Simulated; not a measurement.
Single-point calculation, with input and output: MoS2

The run: single-point calculation of MoS2 (slab, 3 atoms in the cell). Method and program: DFT PBE, spin-orbit coupling, plane waves, PAW; levels and slopes on a dense k mesh at the converged density.

The structure derives from an entry of the Crystallography Open Database. Figures and captions count atoms from 1; the log counts them from 0 in places.

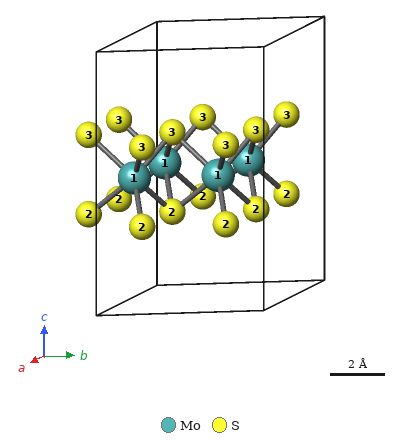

The structure as given in the input (ball-and-stick view of the 2 × 2 repeat of the cell, with the vacuum cut short, seen slightly off an axis; bonded neighbours outside the cell are drawn too; atoms are numbered from 1 in the order of the input). Near neighbours in the crystal (not all of them lie inside the picture): Mo has 6 S at 2.37 Å; S has 3 Mo at 2.37 Å.

## Input
```yaml
crystal:
  lattice:
    - [3.1610016, 0.0, 0.0]
    - [-1.5805008, 2.73750769, 0.0]
    - [0.0, 0.0, 16.012275]
  atoms:
    - { symbol: Mo, position: [0.66666667, 0.33333333, 0.5] }
    - { symbol: S, position: [0.33333333, 0.66666667, 0.40593857] }
    - { symbol: S, position: [0.33333333, 0.66666667, 0.59406143] }
basis:
  ecutwfc: 420
kpoints:
  mp_grid: { grid: [24, 24, 1] }
hamiltonian:
  xc: pbe
scf:
  occupations: { method: gaussian, width: 0.05 }
output:
  forces: true
  eigenvalues: true
  eigenstates:
    nscf_kmesh: { grid: [66, 66, 1] }
    top_band: c12
    de_dk: true
    localisation: true
checkpoint:
  write: ck
  compress: false
  write_wavefunctions: false
  write_every: 100000
magnetization:
  noncollinear: true
  spin_orbit: true
```

Run on 1 thread of Intel Xeon (Granite Rapids), 64 GiB of memory available, shared host.

Command:
```bash
dft run input.yaml --threads 1 --pin off --max-ram 3072MiB --backend cpu --events-out ev --progress --plain --runs-dir out
```

## Output
```
Engine: dft, x86_64-unknown-linux-gnu
Pseudopotentials: kind: paw_fr
Pseudopotential: Mo, paw_fr, valence charge 14, recommended cutoff 420 eV (normal), Mo.paw#standard-fr
Pseudopotential: S, paw_fr, valence charge 6, recommended cutoff 420 eV (normal), S.paw#standard-fr
Functional definition: PBE
  parameter kappa = 0.804
  parameter beta = 0.06672455060314922
  exchange = pbe_x(kappa = kappa, mu = beta*pi^2/3)
  correlation = pbe_c(beta = beta)
non-collinear run that drives no moment, with spin-orbit: no starting moment large enough to seed its density (crystal.atoms[].spin), no starting occupations that ask for one, no magnetisation constraint and no magnetic field, so the semilocal B_xc is pinned to zero
Crystal: 3 atoms, lattice volume = 138.558 Å³
Basis set: ecut = 420 eV, 2681 PW (Γ), exchange–correlation on 48×48×216 points (8 copies of the dense FFT grid, shifted against one another)
Bands: 34, of which v1, the nominal top of the filled ones, is band 26 counted from 1 (25 counted from 0)
Symmetry: 12 space group operations + 12 with time reversal
Magnetic group: BNS 187.210 (UNI 1440), of the structure as read, at distance tolerance 5.2e-5 Å
k-points: 61 of 576 (time reversal used)
Projection manifold: j_resolved (fully-relativistic pseudo-atomic orbitals)
Non-local potential: Mo, projectors of the file, l = 0: 3, l = 1: 4, l = 2: 4, l = 3: 2
Non-local potential: S, projectors of the file, l = 0: 2, l = 1: 4, l = 2: 4
PAW form: soft (Blöchl's): semilocal exchange-correlation on the pseudo side does not see the compensation charge
PAW one-centre angular grid: Mo, 590 points (default); XC on 64 Gauss nodes
PAW one-centre angular grid: S, 110 points (default); XC on 64 Gauss nodes
Initial density: superposition of atomic densities (neutral atoms: chi_scale 0, normalization atom)
Initial wavefunctions: pseudopotential atomic-orbital guess
Functional: x = pbe(κ = 0.804, μ = 0.2195149727645171), c = pbe(β = 0.06672455060314922)
SCF iter   1: F=—  HF=-6765.306680 eV  |F-HF|=—  |Δ(HF+E_count)|=         —  Δρ=5.43e-2  dr2=5.97e0  dr2_m=0.00e0 (ungated)  ethr=3.10e-3  |M|=0.00e0 ∫|m|=0.00e0 μB  |m|>n=0.0e0 m-floor=0.0e0 τ_xc=0.0e0  β_m=0.30  ⟨swp⟩=13.0  Hψ=14366  notcnv=0
preconditioner: auto → none  [insulator: Δε(μ)=1.574 eV  Ē_g=9.143 eV  σ=0.050 eV  W_gap=1.00  n_scr=10 (ndim 8)  ℏωp=13.4 eV  f_vac=0.583  D(μ)=0.00/eV (n_scr^D=0)  ε∞_Penn≈3.1]
SCF iter   2: F=—  HF=-6764.326742 eV  |F-HF|=—  |Δ(HF+E_count)|=   9.80e-1  Δρ=2.47e-2  dr2=2.53e0  dr2_m=0.00e0 (ungated)  ethr=3.10e-3  |M|=0.00e0 ∫|m|=0.00e0 μB  |m|>n=0.0e0 m-floor=0.0e0 τ_xc=0.0e0  β_m=0.26  ⟨swp⟩=3.9  Hψ=5342  notcnv=0  defer=168
SCF iter   3: F=—  HF=-6763.973429 eV  |F-HF|=—  |Δ(HF+E_count)|=   3.53e-1  Δρ=1.72e-2  dr2=3.49e-1  dr2_m=0.00e0 (ungated)  ethr=3.10e-3  |M|=0.00e0 ∫|m|=0.00e0 μB  |m|>n=0.0e0 m-floor=0.0e0 τ_xc=0.0e0  β_m=0.30  ⟨swp⟩=3.0  Hψ=3861  notcnv=0  defer=160
SCF iter   4: F=—  HF=-6763.911010 eV  |F-HF|=—  |Δ(HF+E_count)|=   6.24e-2  Δρ=7.78e-3  dr2=3.89e-2  dr2_m=0.00e0 (ungated)  ethr=1.34e-3  |M|=0.00e0 ∫|m|=0.00e0 μB  |m|>n=0.0e0 m-floor=0.0e0 τ_xc=0.0e0  β_m=0.49  ⟨swp⟩=2.4  Hψ=3127  notcnv=0  defer=160
SCF iter   5: F=—  HF=-6763.907322 eV  |F-HF|=—  |Δ(HF+E_count)|=   3.69e-3  Δρ=1.79e-3  dr2=2.95e-3  dr2_m=0.00e0 (ungated)  ethr=1.50e-4  |M|=0.00e0 ∫|m|=0.00e0 μB  |m|>n=0.0e0 m-floor=0.0e0 τ_xc=0.0e0  β_m=0.60  ⟨swp⟩=2.1  Hψ=2901  notcnv=0  defer=160
SCF iter   6: F=—  HF=-6763.907151 eV  |F-HF|=—  |Δ(HF+E_count)|=   1.71e-4  Δρ=1.89e-4  dr2=2.03e-5  dr2_m=0.00e0 (ungated)  ethr=1.13e-5  |M|=0.00e0 ∫|m|=0.00e0 μB  |m|>n=0.0e0 m-floor=0.0e0 τ_xc=0.0e0  β_m=0.69  ⟨swp⟩=2.7  Hψ=3466  notcnv=0  defer=160
SCF iter   7: F=—  HF=-6763.907154 eV  |F-HF|=—  |Δ(HF+E_count)|=   3.16e-6  Δρ=3.67e-5  dr2=1.82e-6  dr2_m=0.00e0 (ungated)  ethr=7.81e-8  |M|=0.00e0 ∫|m|=0.00e0 μB  |m|>n=0.0e0 m-floor=0.0e0 τ_xc=0.0e0  β_m=0.74  ⟨swp⟩=3.0  Hψ=4150  notcnv=0  defer=160
SCF iter   8: F=—  HF=-6763.907146 eV  |F-HF|=—  |Δ(HF+E_count)|=   7.91e-6  Δρ=8.24e-6  dr2=3.57e-8  dr2_m=0.00e0 (ungated)  ethr=6.99e-9  |M|=0.00e0 ∫|m|=0.00e0 μB  |m|>n=0.0e0 m-floor=0.0e0 τ_xc=0.0e0  β_m=0.72  ⟨swp⟩=2.8  Hψ=3655  notcnv=0  defer=160
SCF iter   9: F=—  HF=-6763.907146 eV  |F-HF|=—  |Δ(HF+E_count)|=   1.12e-8  Δρ=2.54e-6  dr2=8.75e-9  dr2_m=0.00e0 (ungated)  ethr=1.37e-10  |M|=0.00e0 ∫|m|=0.00e0 μB  |m|>n=0.0e0 m-floor=0.0e0 τ_xc=0.0e0  β_m=0.73  ⟨swp⟩=2.1  Hψ=3264  notcnv=0  defer=160
SCF iter  10: F=—  HF=-6763.907146 eV  |F-HF|=—  |Δ(HF+E_count)|=  7.04e-10  Δρ=3.64e-7  dr2=1.84e-10  dr2_m=0.00e0 (ungated)  ethr=3.37e-11  |M|=0.00e0 ∫|m|=0.00e0 μB  |m|>n=0.0e0 m-floor=0.0e0 τ_xc=0.0e0  β_m=0.82  ⟨swp⟩=2.6  Hψ=3031  notcnv=0  defer=160
SCF iter  11: F=-6763.907146 eV  HF=-6763.907146 eV  |F-HF|=1.27e-11  |Δ(HF+E_count)|=  5.46e-12  Δρ=5.75e-8  dr2=4.21e-12  dr2_m=0.00e0 (ungated)  ethr=1.00e-12  |M|=0.00e0 ∫|m|=0.00e0 μB  |m|>n=0.0e0 m-floor=0.0e0 τ_xc=0.0e0  ⟨swp⟩=14.6  Hψ=14451  notcnv=0
SCF 1 converged in 11 iterations: F = -6763.907146 eV  dr2 = 4.21e-12
  greatest PAW one-centre occupation: 0.998 electrons in one spin orbital (limit 2), on the Mo atom at site 0 (counted from 0), in its partial waves of l = 0
```

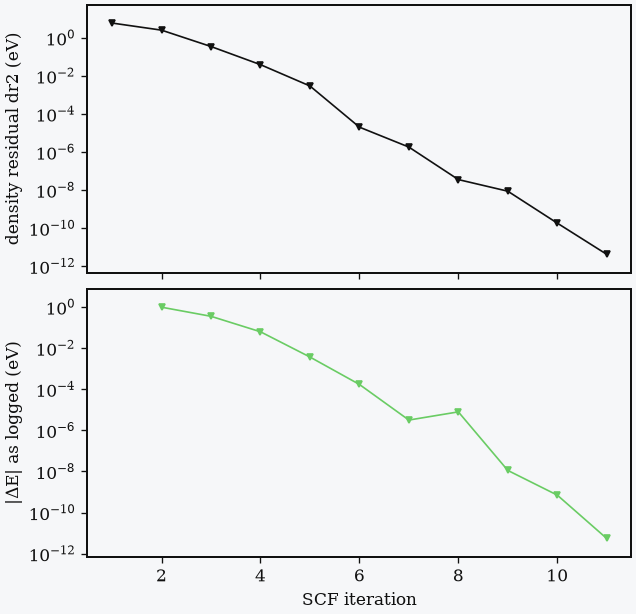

Convergence of the self-consistent field: density residual dr2 and size of the energy change against the SCF iteration. The residual falls at every step.

```
NSCF: frozen V_eff on 397 k-points
SCF converged after 11 iterations
Magnetization: |M| = 0.0000 μB,  M = (+0.0000, +0.0000, +0.0000) μB
Absolute magnetization: 0.0000 μB (∫|m|)
  site 0: m = (+0.0000, +0.0000, +0.0000) μB, |m| = 0.0000 μB  (R = 0.98 Å)
  site 1: m = (+0.0000, +0.0000, +0.0000) μB, |m| = 0.0000 μB  (R = 0.98 Å)
  site 2: m = (+0.0000, +0.0000, +0.0000) μB, |m| = 0.0000 μB  (R = 0.98 Å)
Free energy (F): -6763.907146 eV
Harris-Foulkes:  -6763.907146 eV  (|F-HF|=1.27e-11)
Internal energy: -6763.907146 eV  (E = F + TS)
E sigma→0 (E₀):  -6763.907146 eV
Fermi energy:    1.143723 eV
--- Per-component energies (eV) ---
  E_band       = -416.856890
  E_kinetic    = 659.550728
  E_local      = -11916.786983  (includes V_loc(G=0)·N_el)
  E_nonlocal   = 199.047133
  E_hartree    = 5600.711854
  E_xc         = -379.629371
  E_vxc        = -406.490331  (∫ρ·V_xc dr)
  E_paw        = -4402.779511  (= ΣΔE_a)
  E_vpaw       = -153.601349  (= ΣTr[D̂ρ^β])
  E_aug_tail   = 0.000037  (compensation charges beyond the density's cutoff)
  E_ewald      = 3475.978968
  E_smearing   = -0.000000  (= −TS)
  E_closure    = -0.000000  (closes the sum)
  Σ components = -6763.907146   (vs F -6763.907146, Δ=0.00e0)
--- Forces (eV/Å), atoms counted from 1 ---
  atom   1  Mo     0.00000000     0.00000000     0.00000000
  atom   2  S      0.00000000     0.00000000    -1.31204846
  atom   3  S     -0.00000000     0.00000000     1.31204846
  max |Σ_I F_I| component: 2.22e-16 eV/Å
--- Band table (eV; the first three rows and the last of 61) ---
  k-point 0: bands = ["-60.5214", "-60.5214", "-36.2722", "-36.2722", "-33.8507", "-33.8507", "-33.6933", "-33.6933", "-14.0697", "-14.0697", "-12.5333", "-12.5333", "-5.5582", "-5.5582", "-2.6985", "-2.6985", "-2.6372", "-2.6372", "-1.4916", "-1.4916", "-1.4078", "-1.4078", "-1.3803", "-1.3803", "0.4475", "0.4475", "3.0874", "3.0874", "3.1688", "3.1688", "3.5348", "3.5348", "3.5359", "3.5359"]
  k-point 1: bands = ["-60.5207", "-60.5207", "-36.2741", "-36.2741", "-33.8514", "-33.8514", "-33.6981", "-33.6981", "-14.0426", "-14.0426", "-12.5239", "-12.5239", "-5.5286", "-5.5286", "-2.7353", "-2.7353", "-2.6295", "-2.6295", "-1.7453", "-1.7453", "-1.4916", "-1.4916", "-1.1205", "-1.1205", "0.4327", "0.4327", "3.0732", "3.0732", "3.1940", "3.1940", "3.4539", "3.4539", "3.5022", "3.5022"]
  k-point 2: bands = ["-60.5186", "-60.5186", "-36.2798", "-36.2798", "-33.8539", "-33.8539", "-33.7120", "-33.7120", "-13.9622", "-13.9622", "-12.4961", "-12.4961", "-5.4434", "-5.4434", "-2.8892", "-2.8892", "-2.5516", "-2.5516", "-2.0820", "-2.0820", "-1.6156", "-1.6156", "-0.8926", "-0.8926", "0.3815", "0.3815", "2.9942", "2.9942", "3.2428", "3.2428", "3.3325", "3.3325", "3.4118", "3.4118"]
  k-point 60: bands = ["-60.4737", "-60.4737", "-36.4229", "-36.3925", "-34.0368", "-33.9750", "-33.8943", "-33.8749", "-11.8979", "-11.8223", "-11.7316", "-11.7271", "-5.4178", "-5.4112", "-4.4704", "-4.4343", "-4.0014", "-3.9318", "-3.4077", "-3.3921", "-2.6252", "-2.5741", "-1.7864", "-1.7629", "0.1249", "0.2748", "1.8402", "1.8439", "3.5757", "3.6085", "4.0060", "4.1441", "5.4055", "5.4895"]
```

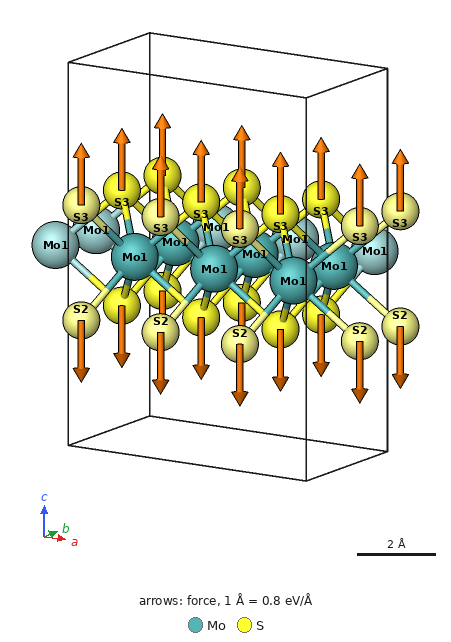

Forces on the atoms as orange arrows (ball-and-stick view of the 3 × 2 repeat of the cell, with the vacuum cut short, seen slightly off an axis; neighbours outside the cell are drawn fainter; atoms are numbered from 1 in the order of the input). The largest act on S2, S3 (1.31 eV/Å). The geometry is not a stationary point of this energy.

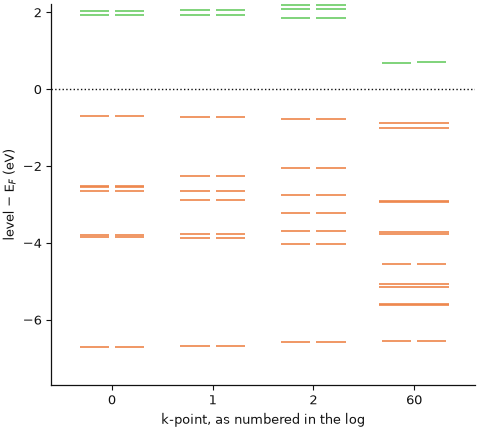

Kohn–Sham levels near the Fermi level (dotted) at the few k-points that the log prints; levels within 0.02 eV of each other stand side by side. Among these points the highest filled and lowest empty levels are 1.39 eV apart, which is the gap on the mesh.

## Key numbers

```tsv
quantity	value
outcome	converged
electrons treated	26
free energy	−6763.9071 eV
Fermi energy	1.144 eV
gap on the k-point mesh	1.39 eV
net moment of the cell	0.00 μB
integrated absolute moment	0.00 μB
largest force (length of the vector)	1.312 eV/Å
wall time	5.1 min
peak memory	2.1 GiB
```
